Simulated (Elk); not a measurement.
## AlAs (F-43m): how ε∞ follows the gap

The empty bands of AlAs (F-43m) are shifted up rigidly by Δ, and ε∞ is computed for each shift.

The structure is cubic, space group F-43m (No. 216). Conventional cell: a = 5.661 Å, b = 5.661 Å, c = 5.661 Å, α = 90.00°, β = 90.00°, γ = 90.00°. As on site c is surrounded by 4 Al at 2.45 Å. Al on site a has 4 As at 2.45 Å as nearest neighbours.

Method: Elk 11.2.3 (patched build), PBE, independent particles, k-mesh 11×11×11, Lorentzian half width 0.15 eV.

Launch of the response step: `OMP_NUM_THREADS=4 elk`. The series took 20 s in all, its band step included, on 4 threads of AMD EPYC 9B45 (Zen 5), with other jobs on the host.

```
Δ (eV)     ε∞
  0.00  9.893
  0.25  9.415
  0.50  8.989
  0.75  8.606
  1.00  8.260
  1.50  7.659
  2.00      ?
  3.00  6.348
```

With one effective transition at E₀ and fixed dipole strength, ε∞ − 1 = A/(E₀ + Δ), so 1/(ε∞ − 1) is linear in Δ.

Working, on the rows shown:

| x = Δ (eV) | y = 1/(ε∞ − 1) |
| --- | --- |
| 0 | 0.112448 |
| 0.25 | 0.118835 |
| 0.5 | 0.125172 |
| 0.75 | 0.131475 |
| 1 | 0.137741 |
| 1.5 | 0.150173 |
| 3 | 0.186986 |

Means: x̄ = 1, ȳ = 0.13755. Σ(x − x̄)(y − ȳ) = 0.152, Σ(x − x̄)² = 6.125. Slope = 0.152 / 6.125 = 0.02482; intercept = ȳ − slope · x̄ = 0.11273. Turned back into ε∞, the line misses the rows shown by at most 0.022.

Task: What does the fit predict for the withheld row, and how well does it do?

Result: At x = 2 the line gives y = 0.16237, that is 7.159. The run gave 7.153, so the interpolation is off by 0.0058, 0.2 % of the range in the table.

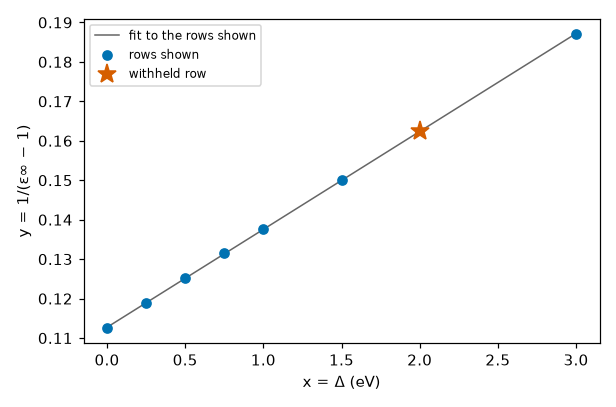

Refitted with all rows, the slope is 0.02484 and the intercept 0.11272. These give E₀ = intercept/slope = 4.5 eV, far above the least direct gap of 2.06 eV: most of the screening comes from transitions well over the edge. Over the first step ε∞ falls by 19 % per eV. Excitons are left out and so are local fields; PBE gaps are as a rule too small. The values come from a sum over the points of one k-mesh and carry its error, which grows as the direct gap shrinks. Spin-orbit coupling is left out.

[Logs are printed without paths, hosts, clocks, repeated set-up lines and the standing remarks that a program may print on its own settings, such as how far it seeks lower states.]
